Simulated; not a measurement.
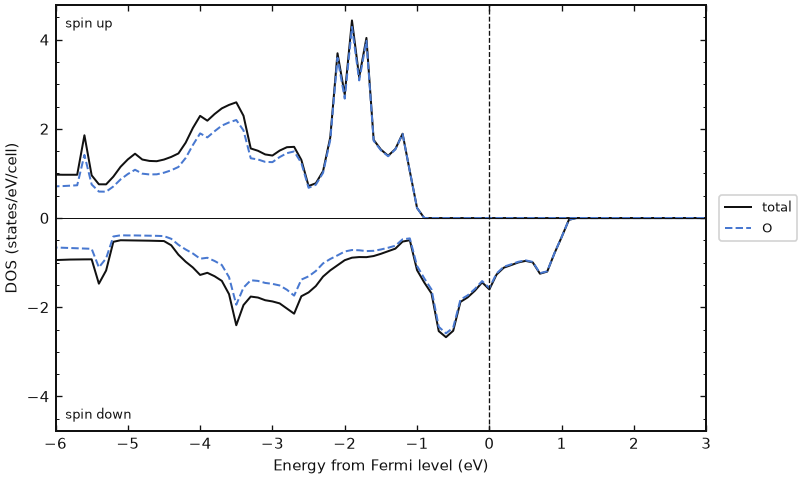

Density of states. Energies are counted from the Fermi level. The partial curves are projected on Löwdin-orthogonalised atomic shells. Spin-down states are drawn negative.

Input of the run:

```
crystal:
  lattice:
    - [3.9562494452, 0.0, 0.0]
    - [0.0, 3.9562494452, 0.0]
    - [0.0, 0.0, 3.9562494452]
  atoms:
    - { symbol: Ta, position: [0.5, 0.5, 0.5] }
    - { symbol: O, position: [0.0, 0.5, 0.5], spin: 0.35 }
    - { symbol: O, position: [0.5, 0.5, 0.0], spin: 0.35 }
    - { symbol: O, position: [0.5, 0.0, 0.5], spin: 0.35 }
basis:
  ecutwfc: 420
kpoints:
  mp_grid: { grid: [6, 6, 6] }
  band_path:
    path:
      - [[0.0, 0.0, 0.0], [0.0, 0.5, 0.0], [0.5, 0.5, 0.0], [0.0, 0.0, 0.0], [0.5, 0.5, 0.5], [0.0, 0.5, 0.0]]
      - [[0.5, 0.5, 0.5], [0.5, 0.5, 0.0]]
    npoints: 4
hamiltonian:
  xc: hse06
scf:
  occupations: { method: gaussian, width: 0.1 }
output:
  forces: true
  stress: true
  eigenvalues: true
  populations: true
  dos: { projected: true, de: 0.02 }
  bader: false
  write_density: true
  write_potential: true
  elf: true
  volumetric_format: npy
magnetization:
  spin_polarized: true
```

Run as:
```bash
dft run input.yaml --threads 2 --pin off --max-ram 5120MiB --backend cpu --events-out ev --progress --plain --runs-dir out
```

Metal or insulator, and how many states lie at the Fermi level?

Answer. It is a half-metal: only one spin has states at the Fermi level. The density of states at the Fermi level is about 1.4 per eV and cell (mean within 0.25 eV), or 0.35 per atom.

Which states dominate at the Fermi level?

Answer. By projected weight, the states within 0.3 eV of the Fermi level are O almost alone.

What do the unequal spin channels mean for the moment?

Answer. The two spin channels differ: the cell has a net moment of 1.0 μB, with spin up in the majority.

The run may have settled in a state above the lowest, so this need not be the ground state. The cell is at −5 GPa in this functional. Spin-orbit coupling is left out, which matters for Ta.

Cost: the HSE06 single point behind this (4 atoms in its input) needed 11 min on 2 threads of Intel Xeon Platinum 8259CL (Skylake/Cascade Lake), with a peak memory of 2.2 GiB. The host was shared, and the program was a development build.
